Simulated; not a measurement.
# AlN (F-43m): Hf_Al, q = 0

Aim: the structure, spin and electronic states of Hf_Al in AlN (F-43m) with charge 0. The model is a cell of 54 host atoms with 1 Al taken out and 1 Hf put in.

Main program and level: unnamed code; plane-wave PAW DFT, r2SCAN; relaxation and single points of a defect supercell.

### 1. The structure

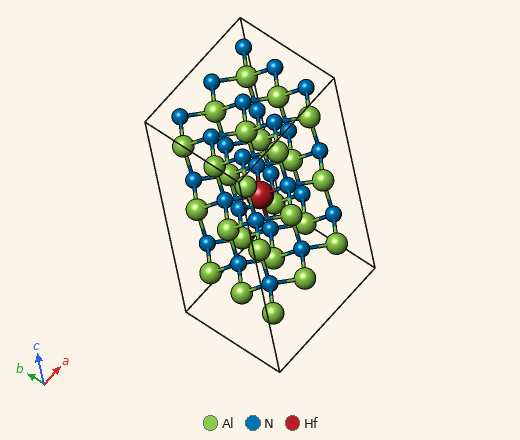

The cell as given, slightly off an axis (aluminium green, nitrogen blue, hafnium red).

The cell holds 54 atoms: 26 Al, 27 N and 1 Hf. Cell: a = 9.269 Å, b = 9.269 Å, c = 9.269 Å, α = 60.0°, β = 60.0°, γ = 60.0°. It derives from AlN (space group F-43m). Nearest the centre at fractional (0.333, 0.667, 0.667): Hf35 at 0.00 Å, N34 at 1.89 Å, N30 at 1.89 Å, N18 at 1.89 Å, N36 at 1.89 Å, Al23 at 3.09 Å, Al31 at 3.09 Å, Al5 at 3.09 Å.

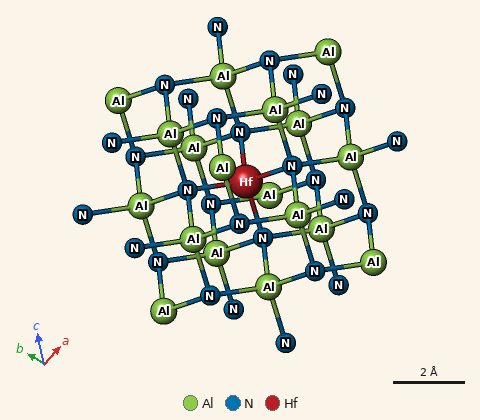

The atoms within 5 Å of the centre.

As a file:

```xyz
54
Lattice="0.0000 6.5542 6.5542 6.5542 0.0000 6.5542 6.5542 6.5542 0.0000" Properties=species:S:1:pos:R:3 pbc="T T T"
Al    0.0000    0.0000    0.0000
N     1.0924    1.0924    1.0924
Al    2.1847    2.1847    0.0000
N     3.2771    3.2771    1.0924
Al    4.3695    4.3695    0.0000
N     5.4618    5.4618    1.0924
Al    2.1847    0.0000    2.1847
N     3.2771    1.0924    3.2771
Al    4.3695    2.1847    2.1847
N     5.4618    3.2771    3.2771
Al    6.5542    4.3695    2.1847
N     7.6466    5.4618    3.2771
Al    4.3695    0.0000    4.3695
N     5.4618    1.0924    5.4618
Al    6.5542    2.1847    4.3695
N     7.6466    3.2771    5.4618
Al    8.7389    4.3695    4.3695
N     9.8313    5.4618    5.4618
Al    0.0000    2.1847    2.1847
N     1.0924    3.2771    3.2771
Al    2.1847    4.3695    2.1847
N     3.2771    5.4618    3.2771
Al    4.3695    6.5542    2.1847
N     5.4618    7.6466    3.2771
Al    2.1847    2.1847    4.3695
N     3.2771    3.2771    5.4618
Al    4.3695    4.3695    4.3695
N     5.4618    5.4618    5.4618
Al    6.5542    6.5542    4.3695
N     7.6466    7.6466    5.4618
Al    4.3695    2.1847    6.5542
N     5.4618    3.2771    7.6466
Al    6.5542    4.3695    6.5542
N     7.6466    5.4618    7.6466
Hf    8.7389    6.5542    6.5542
N     9.8313    7.6466    7.6466
Al    0.0000    4.3695    4.3695
N     1.0924    5.4618    5.4618
Al    2.1847    6.5542    4.3695
N     3.2771    7.6466    5.4618
Al    4.3695    8.7389    4.3695
N     5.4618    9.8313    5.4618
Al    2.1847    4.3695    6.5542
N     3.2771    5.4618    7.6466
Al    4.3695    6.5542    6.5542
N     5.4618    7.6466    7.6466
Al    6.5542    8.7389    6.5542
N     7.6466    9.8313    7.6466
Al    4.3695    4.3695    8.7389
N     5.4618    5.4618    9.8313
Al    6.5542    6.5542    8.7389
N     7.6466    7.6466    9.8313
Al    8.7389    8.7389    8.7389
N     9.8313    9.8313    9.8313
```

Screening for the image-charge correction: ε∞ = 4.64, ε0 = 8.51, computed on the host (DFPT, PBEsol, on the r2SCAN cell), and a cell off the functional's own equilibrium shifts the ionic part.

The cell's shortest repeat is 9.3 Å.

Spin is on, and the cell's moment is fixed at 1 μB.

### 2. Relaxation, r2SCAN

Each atom starts 0.05 Å or so off its site in a random direction: a symmetric start keeps its symmetry, and would miss off-centre moves and Jahn–Teller distortions. Forces are taken at one point at (¼, ¼, ¼). The electron count is odd, so at least one spin is unpaired; this run locks the moment at 1 μB.

File q0_M1.relax/input.yaml:

```yaml
crystal:
  lattice:
    - [0.0, 6.55418986, 6.55418986]
    - [6.55418986, 0.0, 6.55418986]
    - [6.55418986, 6.55418986, 0.0]
  atoms:
    - { symbol: Al, position: [0.0, 0.0, 0.0] }
    - { symbol: "N", position: [0.08333333, 0.08333333, 0.08333333] }
    - { symbol: Al, position: [0.0, 0.0, 0.33333333] }
    - { symbol: "N", position: [0.08333333, 0.08333333, 0.41666667] }
    - { symbol: Al, position: [0.0, 0.0, 0.66666667] }
    - { symbol: "N", position: [0.08333333, 0.08333333, 0.75] }
    - { symbol: Al, position: [0.0, 0.33333333, 0.0] }
    - { symbol: "N", position: [0.08333333, 0.41666667, 0.08333333] }
    - { symbol: Al, position: [0.0, 0.33333333, 0.33333333] }
    - { symbol: "N", position: [0.08333333, 0.41666667, 0.41666667] }
    - { symbol: Al, position: [0.0, 0.33333333, 0.66666667] }
    - { symbol: "N", position: [0.08333333, 0.41666667, 0.75] }
    - { symbol: Al, position: [0.0, 0.66666667, 0.0] }
    - { symbol: "N", position: [0.08333333, 0.75, 0.08333333] }
    - { symbol: Al, position: [0.0, 0.66666667, 0.33333333] }
    - { symbol: "N", position: [0.08333333, 0.75, 0.41666667] }
    - { symbol: Al, position: [0.0, 0.66666667, 0.66666667] }
    - { symbol: "N", position: [0.08333333, 0.75, 0.75] }
    - { symbol: Al, position: [0.33333333, 0.0, 0.0] }
    - { symbol: "N", position: [0.41666667, 0.08333333, 0.08333333] }
    - { symbol: Al, position: [0.33333333, 0.0, 0.33333333] }
    - { symbol: "N", position: [0.41666667, 0.08333333, 0.41666667] }
    - { symbol: Al, position: [0.33333333, 0.0, 0.66666667] }
    - { symbol: "N", position: [0.41666667, 0.08333333, 0.75] }
    - { symbol: Al, position: [0.33333333, 0.33333333, 0.0] }
    - { symbol: "N", position: [0.41666667, 0.41666667, 0.08333333] }
    - { symbol: Al, position: [0.33333333, 0.33333333, 0.33333333] }
    - { symbol: "N", position: [0.41666667, 0.41666667, 0.41666667] }
    - { symbol: Al, position: [0.33333333, 0.33333333, 0.66666667] }
    - { symbol: "N", position: [0.41666667, 0.41666667, 0.75] }
    - { symbol: Al, position: [0.33333333, 0.66666667, 0.0] }
    - { symbol: "N", position: [0.41666667, 0.75, 0.08333333] }
    - { symbol: Al, position: [0.33333333, 0.66666667, 0.33333333] }
    - { symbol: "N", position: [0.41666667, 0.75, 0.41666667] }
    - { symbol: Hf, position: [0.33333333, 0.66666667, 0.66666667] }
    - { symbol: "N", position: [0.41666667, 0.75, 0.75] }
    - { symbol: Al, position: [0.66666667, 0.0, 0.0] }
    - { symbol: "N", position: [0.75, 0.08333333, 0.08333333] }
    - { symbol: Al, position: [0.66666667, 0.0, 0.33333333] }
    - { symbol: "N", position: [0.75, 0.08333333, 0.41666667] }
    - { symbol: Al, position: [0.66666667, 0.0, 0.66666667] }
    - { symbol: "N", position: [0.75, 0.08333333, 0.75] }
    - { symbol: Al, position: [0.66666667, 0.33333333, 0.0] }
    - { symbol: "N", position: [0.75, 0.41666667, 0.08333333] }
    - { symbol: Al, position: [0.66666667, 0.33333333, 0.33333333] }
    - { symbol: "N", position: [0.75, 0.41666667, 0.41666667] }
    - { symbol: Al, position: [0.66666667, 0.33333333, 0.66666667] }
    - { symbol: "N", position: [0.75, 0.41666667, 0.75] }
    - { symbol: Al, position: [0.66666667, 0.66666667, 0.0] }
    - { symbol: "N", position: [0.75, 0.75, 0.08333333] }
    - { symbol: Al, position: [0.66666667, 0.66666667, 0.33333333] }
    - { symbol: "N", position: [0.75, 0.75, 0.41666667] }
    - { symbol: Al, position: [0.66666667, 0.66666667, 0.66666667] }
    - { symbol: "N", position: [0.75, 0.75, 0.75] }
  host:
    repeats: [3, 3, 3]
    atoms:
      - { symbol: Al, position: [0.0, 0.0, 0.0] }
      - { symbol: "N", position: [0.25, 0.25, 0.25] }
basis:
  ecutwfc: 500
  xc_grid: 2
hamiltonian:
  xc: r2scan
  pseudopotentials: { kind: paw, paw: { folder: soft_1 } }
kpoints:
  mp_grid: { grid: [1, 1, 1], shift: [0.25, 0.25, 0.25] }
magnetization:
  spin_polarized: true
  initial_magnetization: 1
  spin_locking: { lock_magnetization: hard }
scf:
  occupations: { method: fixed }
  max_iter: 60
output:
  forces: true
  charged_corrections:
    epsilon: 4.64
    static_epsilon: 8.51
    defect_position: [0.333333, 0.666667, 0.666667]
relax:
  f_tol: 0.02
  max_steps: 80
  random_displacement: { amplitude: 0.05, seed: 5150 }
checkpoint:
  write: "../q0_M1.relax.run"
  compress: false
  write_wavefunctions: true
  write_every: 100000
```

Command:

```bash
dft run input.yaml --threads 4 --pin off --max-ram 7536MiB --backend cpu --events-out ev --progress --plain --runs-dir out
```

Numbers of over 12 decimals in the logs are rounded to 6 here.

Log:

```text
[... repeated set-up lines and file paths are left out, and long positions are rounded to six places ...]
Warning: This run holds its total moment fixed (magnetization.spin_locking.lock_magnetization: hard) and mixes its density by anderson or broyden (scf.mixing.algorithm, typed or taken by auto). [...]
Engine: dft, x86_64-unknown-linux-gnu
Pseudopotentials: kind: paw
Pseudopotential: Al, paw, valence charge 3, recommended cutoff 500 eV (meta_gga), soft_1/Al.paw
Pseudopotential: N, paw, valence charge 5, recommended cutoff 500 eV (meta_gga), soft_1/N.paw
Pseudopotential: Hf, paw, valence charge 26, recommended cutoff 500 eV (meta_gga), soft_1/Hf.paw
Functional definition: r2SCAN
  parameter k0 = 0.174
  parameter k1 = 0.065
  parameter a1 = 4.9479
  exchange = r2scan_x(k0 = k0, k1 = k1, a1 = a1)
  correlation = r2scan_c
Crystal: 54 atoms, lattice volume = 563.102 Å³
Basis set: ecut = 500 eV, 14331 PW (Γ), exchange–correlation on 144×144×144 points (8 copies of the dense FFT grid, shifted against one another)
Bands: 174, of which v1, the nominal top of the filled ones, is band 120 counted from 1 (119 counted from 0)
Symmetry: 1 space group operations
k-points: 1
Non-local potential: Al, projectors of the file, l = 0: 2, l = 1: 2, l = 2: 1
Non-local potential: N, projectors of the file, l = 0: 2, l = 1: 2, l = 2: 1
Non-local potential: Hf, projectors of the file, l = 0: 3, l = 1: 2, l = 2: 2, l = 3: 3
PAW form: soft (Blöchl's): semilocal exchange-correlation on the pseudo side does not see the compensation charge
PAW frozen core: Al, regenerated for the run's functional (the file was generated under x = pbe(κ = 0.804, μ = 0.219515), c = pbe(β = 0.066725))
PAW frozen core: N, regenerated for the run's functional (the file was generated under x = pbe(κ = 0.804, μ = 0.219515), c = pbe(β = 0.066725))
PAW frozen core: Hf, regenerated for the run's functional (the file was generated under x = pbe(κ = 0.804, μ = 0.219515), c = pbe(β = 0.066725))
PAW one-centre angular grid: Al, 302 points (default); XC on 160 Gauss nodes
PAW one-centre angular grid: N, 302 points (default); XC on 160 Gauss nodes
PAW one-centre angular grid: Hf, 974 points (default); XC on 224 Gauss nodes
Initial density: superposition of atomic densities (chi_scale 0.1, normalization cell, long waves kept (reshape's long-wave potential 0.42 eV rms))
Starting moments: Σ|m| = 1 μB on 54 of 54 sites
Initial wavefunctions: pseudopotential atomic-orbital guess
Functional: x = r2scan, c = r2scan; τ floored in thin density (d = 2e-4 eV/Å³)
SCF iter   1: F=—  HF=-40295.249116 eV  |F-HF|=—  |Δ(HF+E_count)|=         —  Δρ=7.16e-2 (↑7.16e-2 ↓6.90e-2)  dr2=1.72e2  dr2_τ=3.98e0  dr2_m=2.37e-1  M=1.000 μB ∫|m|=1.012 μB  β_m=1.20  ethr=3.10e-3  ⟨swp⟩=4.0  Hψ=1170  notcnv=0  defer=100
preconditioner: auto → Resta (q_TF=auto, 2.365 Å⁻¹)  ε∞=3.4  [insulator: Δε(μ)=0.109 eV  Ē_g=14.727 eV  n_scr=136 (ndim 8)  ℏωp=23.1 eV  f_vac=0.000  ε∞_Penn≈3.4]
spin=Collinear: Resta preconditioning applied to the charge; magnetization (m = ρ↑ − ρ↓) channel mixes plain (no charge-response kernel on spin).
SCF iter   2: F=—  HF=-40261.480393 eV  |F-HF|=—  |Δ(HF+E_count)|=    3.38e1  Δρ=3.94e-2 (↑3.81e-2 ↓3.94e-2)  dr2=5.29e1  dr2_τ=2.97e-1  dr2_m=1.57e-2  M=1.000 μB ∫|m|=1.084 μB  β_m=1.20  ethr=3.10e-3  ⟨swp⟩=3.0  Hψ=625  notcnv=0  defer=100  κ⁻¹=1.0e0(r=1)
SCF iter   3: F=—  HF=-40252.798755 eV  |F-HF|=—  |Δ(HF+E_count)|=    8.68e0  Δρ=1.89e-2 (↑1.89e-2 ↓1.78e-2)  dr2=4.31e0  dr2_τ=8.82e-2  dr2_m=1.27e-1  M=1.000 μB ∫|m|=1.121 μB  β_m=1.20  ethr=3.10e-3  ⟨swp⟩=3.5  Hψ=628  notcnv=0  defer=104  κ⁻¹=7.3e-2(r=2)
SCF iter   4: F=—  HF=-40253.699026 eV  |F-HF|=—  |Δ(HF+E_count)|=   9.00e-1  Δρ=1.29e-2 (↑1.29e-2 ↓1.28e-2)  dr2=2.19e0  dr2_τ=2.61e-2  dr2_m=1.09e-2  M=1.000 μB ∫|m|=1.132 μB  β_m=1.20  ethr=1.80e-3  ⟨swp⟩=2.0  Hψ=615  notcnv=0  defer=99  κ⁻¹=7.0e-3(r=3)
SCF iter   5: F=—  HF=-40253.485487 eV  |F-HF|=—  |Δ(HF+E_count)|=   2.14e-1  Δρ=6.06e-3 (↑5.82e-3 ↓6.06e-3)  dr2=5.18e-1  dr2_τ=5.61e-1  dr2_m=7.54e-3  M=1.000 μB ∫|m|=1.148 μB  β_m=1.20  ethr=9.16e-4  ⟨swp⟩=3.0  Hψ=501  notcnv=0  defer=105  κ⁻¹=4.4e-3(r=4)
SCF iter   6: F=—  HF=-40253.927215 eV  |F-HF|=—  |Δ(HF+E_count)|=   4.42e-1  Δρ=2.52e-3 (↑2.15e-3 ↓2.52e-3)  dr2=8.87e-2  dr2_τ=1.22e-3  dr2_m=2.87e-3  M=1.000 μB ∫|m|=1.120 μB  β_m=1.20  ethr=2.17e-4  ⟨swp⟩=2.0  Hψ=496  notcnv=0  defer=105  κ⁻¹=4.0e-3(r=5)
SCF iter   7: F=—  HF=-40253.959633 eV  |F-HF|=—  |Δ(HF+E_count)|=   3.24e-2  Δρ=1.31e-3 (↑1.31e-3 ↓1.16e-3)  dr2=4.03e-2  dr2_τ=2.71e-4  dr2_m=8.82e-4  M=1.000 μB ∫|m|=1.114 μB  β_m=1.20  ethr=3.71e-5  ⟨swp⟩=2.0  Hψ=607  notcnv=0  defer=105  κ⁻¹=1.6e-4(r=6)
SCF iter   8: F=—  HF=-40253.956713 eV  |F-HF|=—  |Δ(HF+E_count)|=   2.92e-3  Δρ=8.15e-4 (↑8.15e-4 ↓7.20e-4)  dr2=1.56e-2  dr2_τ=1.12e-4  dr2_m=1.15e-4  M=1.000 μB ∫|m|=1.124 μB  β_m=1.20  ethr=1.68e-5  ⟨swp⟩=3.5  Hψ=495  notcnv=0  defer=105  κ⁻¹=6.2e-5(r=7)
SCF iter   9: F=—  HF=-40253.956119 eV  |F-HF|=—  |Δ(HF+E_count)|=   5.93e-4  Δρ=3.35e-4 (↑3.35e-4 ↓3.26e-4)  dr2=1.35e-3  dr2_τ=2.27e-5  dr2_m=4.88e-5  M=1.000 μB ∫|m|=1.125 μB  β_m=1.20  ethr=6.51e-6  ⟨swp⟩=3.0  Hψ=497  notcnv=0  defer=105  κ⁻¹=5.8e-6(r=8)
[...]
relax step   2: F+E_penalty+E_count = -40256.09763745 eV  Δ(F+E_penalty+E_count) = -2.141e0 eV  max|allowed force component| = 1.165e0 eV/Å  Δτ_max = 0.1472 Å  (8 SCF iters, dr2 threshold 1.00e-4 eV, accepted)
relax step   3: F+E_penalty+E_count = -40256.33188297 eV  Δ(F+E_penalty+E_count) = -2.342e-1 eV  max|allowed force component| = 8.759e-1 eV/Å  Δτ_max = 0.0795 Å  (7 SCF iters, dr2 threshold 8.48e-5 eV, accepted)
relax step   4: F+E_penalty+E_count = -40256.55691135 eV  Δ(F+E_penalty+E_count) = -2.250e-1 eV  max|allowed force component| = 1.679e-1 eV/Å  Δτ_max = 0.0550 Å  (7 SCF iters, dr2 threshold 4.79e-5 eV, accepted)
relax step   5: F+E_penalty+E_count = -40256.56859109 eV  Δ(F+E_penalty+E_count) = -1.168e-2 eV  max|allowed force component| = 4.322e-2 eV/Å  Δτ_max = 0.0108 Å  (7 SCF iters, dr2 threshold 1.76e-6 eV, accepted)
[...]
relax step   6: F+E_penalty+E_count = -40256.56927498 eV  Δ(F+E_penalty+E_count) = -6.839e-4 eV  max|allowed force component| = 1.705e-2 eV/Å  Δτ_max = 0.0028 Å  (7 SCF iters, accepted)
NSCF: frozen V_eff on 1 k-points
the band table was solved once a step of the walk had ended and its energy, with any forces and stress, was formed, with the checks that follow a solve (1969 applications of the Hamiltonian). They found nothing against the state; [...]
iter 1 solved again at ethr=2.22e-11 eV; its pass at ethr=3.10e-3 eV (dr2=5.31e-8 eV) is discarded
SCF iter   1: F=—  HF=-40256.569275 eV  |F-HF|=—  |Δ(HF+E_count)|=         —  Δρ=1.91e-6 (↑1.87e-6 ↓1.91e-6)  dr2=5.32e-8  dr2_τ=4.91e-10  dr2_m=2.52e-10  M=1.000 μB ∫|m|=1.089 μB  β_m=1.20  ethr=2.22e-11  ⟨swp⟩=1.0  Hψ=974  notcnv=0
SCF iter   2: F=-40256.569275 eV  HF=-40256.569275 eV  |F-HF|=1.53e-8  |Δ(HF+E_count)|=   1.71e-8  Δρ=1.45e-6 (↑1.45e-6 ↓1.45e-6)  dr2=3.10e-8  dr2_τ=2.68e-10  dr2_m=8.20e-12  M=1.000 μB ∫|m|=1.089 μB  ethr=2.22e-11  ⟨swp⟩=3.0  Hψ=641  notcnv=0
SCF 7 converged in 2 iterations: F = -40256.569275 eV  dr2 = 3.10e-8
NSCF: frozen V_eff on 1 k-points
the band table was solved once a step of the walk had ended and its energy, with any forces and stress, was formed, with the checks that follow a solve (1345 applications of the Hamiltonian). They found nothing against the state; [...]
SCF converged after 2 iterations
Stability not checked: this state was not tested for a lower state beside it, because the mixer in use, unlike msr1, does not test its closes by its own steps (another_mixer; see scf.mixing.algorithm and scf.lower_state_search)
Magnetization: 1.0000 μB (120.0000 up, 119.0000 down)
Absolute magnetization: 1.0897 μB (∫|ρ↑−ρ↓|, with the PAW one-centre terms)
Spin contamination: 0.0033 ħ² per cell (⟨S²⟩ above its minimum at these occupations)
Per-site moments (μB) at R_I (Å): [(9.661696435125111e-5, 0.778563), (0.00250525, 0.779746), (0.000164311, 0.779101), [... 51 left out ...]
Free energy (F): -40256.569275 eV
Harris-Foulkes:  -40256.569275 eV  (|F-HF|=1.53e-8)
Internal energy: -40256.569275 eV  (E = F + TS)
E sigma→0 (E₀):  -40256.569275 eV
Fermi energy:    10.896278 (↑ 10.896278, ↓ 7.193042) eV
--- Per-component energies (eV) ---
  E_band       = 165.330102
  E_kinetic    = 4667.281719
  E_local      = -15848.684358  (includes V_loc(G=0)·N_el)
  E_nonlocal   = 1227.280712
  E_hartree    = 7054.644054
  E_xc         = -2821.122802
  E_vxc        = -3437.692134  (∫ρ·V_xc dr)
  E_paw        = -23585.908461  (= ΣΔE_a)
  E_vpaw       = -734.664135  (= ΣTr[D̂ρ^β])
  E_aug_tail   = -0.000066  (compensation charges beyond the density's cutoff)
  E_vtau       = 182.520244  (kinetic-family band-sum trace: ∫τ·v_τ [+ j·A + Jᵃ·Aᵃ] dr)
  E_ewald      = -10948.020567
  E_core_change = -2.039506  (= ΣΔE_core)
  E_smearing   = -0.000000  (= −TS)
  E_closure    = -0.000000  (closes the sum)
  Σ components = -40256.569275   (vs F -40256.569275, Δ=0.00e0)
--- Forces (eV/Å), atoms counted from 1 ---
  atom   1  Al     0.00222585    -0.00080608    -0.00195392
  atom   2  N      0.00263489    -0.00127252    -0.00034045
  [... 2 atoms left out ...]
  atom   5  Al     0.00348509    -0.00219459    -0.00026446
  [... 7 atoms left out ...]
  atom  13  Al    -0.00014176    -0.00208935     0.00202906
  [... 4 atoms left out ...]
  atom  18  N     -0.00166643     0.00308284    -0.00824427
  [... 4 atoms left out ...]
  atom  23  Al    -0.00155734     0.00057498     0.00686769
  [... 6 atoms left out ...]
  atom  30  N     -0.00380996    -0.00136464    -0.00429246
  atom  31  Al    -0.00291893     0.00295735     0.00020106
  [... 2 atoms left out ...]
  atom  34  N      0.00551926     0.00375728    -0.00828018
  atom  35  Hf    -0.00292308     0.00150357     0.01703922
  atom  36  N     -0.00469749    -0.00324002    -0.00562689
  [... 16 atoms left out ...]
  atom  53  Al    -0.00179185     0.00300702    -0.00160366
  [... 1 atom left out ...]
  max |Σ_I F_I| component: 4.89e-3 eV/Å
--- Band table (eV) ---
  k-point 0 ↑: bands = ["-53.9685", "-22.2941", "-22.2839", "-22.1393", [... 166 left out ...] "18.6802", "18.7120", "18.8511", "18.9545"]
  k-point 0 ↓: bands = ["-53.8971", "-22.2325", "-22.2307", "-21.9654", [... 166 left out ...] "18.6960", "18.7352", "18.9256", "19.0490"]
--- Relaxed structure (6 steps of the walk, 6 accepted, 0 SCFs on fresh bases) ---
  F+E_penalty+E_count = -40256.56927498 eV   max|allowed force component| = 1.705e-2 eV/Å
  atoms:
    - { symbol: Al, position: [-0.000562, 5.2506176434703234e-5, -3.013004793403994e-5] }
    - { symbol: N, position: [0.083462, 0.083473, 0.083382] }
    [... 2 atoms left out ...]
    - { symbol: Al, position: [-0.005678, 0.004778, 0.666924] }
    [... 7 atoms left out ...]
    - { symbol: Al, position: [-0.005687, 0.667053, 0.004660] }
    [... 4 atoms left out ...]
    - { symbol: N, position: [0.067614, 0.755272, 0.755027] }
    [... 4 atoms left out ...]
    - { symbol: Al, position: [0.332160, 0.005322, 0.666943] }
    [... 6 atoms left out ...]
    - { symbol: N, position: [0.418433, 0.396122, 0.760245] }
    - { symbol: Al, position: [0.332200, 0.666962, 0.005312] }
    [... 2 atoms left out ...]
    - { symbol: N, position: [0.418371, 0.760279, 0.396110] }
    - { symbol: Hf, position: [0.344088, 0.662601, 0.662740] }
    - { symbol: N, position: [0.417685, 0.759217, 0.759187] }
    [... 16 atoms left out ...]
    - { symbol: Al, position: [0.667492, 0.662323, 0.662149] }
    [... 1 atom left out ...]
```

Run time: 2.2 min. Hardware: 4 threads of Intel Xeon Platinum 8259CL at 2.50GHz (Skylake/Cascade Lake), shared host; peak memory 2 GiB.

(Continued in part 2 of 2.)

[Logs are printed without paths, hosts, clocks, repeated set-up lines and the standing remarks that a program may print on its own settings, such as how far it seeks lower states.]

[Hosts, paths, dates, database ids (printed as entryN), source tags and the programs' standing remarks are cut or masked in the printed files.]

[A defect's name tells the site on which it was built; relaxed atoms can leave that site.]

[For some hosts the program warned that the k-mesh of the response run may be too coarse for force constants and the static dielectric constant; such warnings are not shown here.]
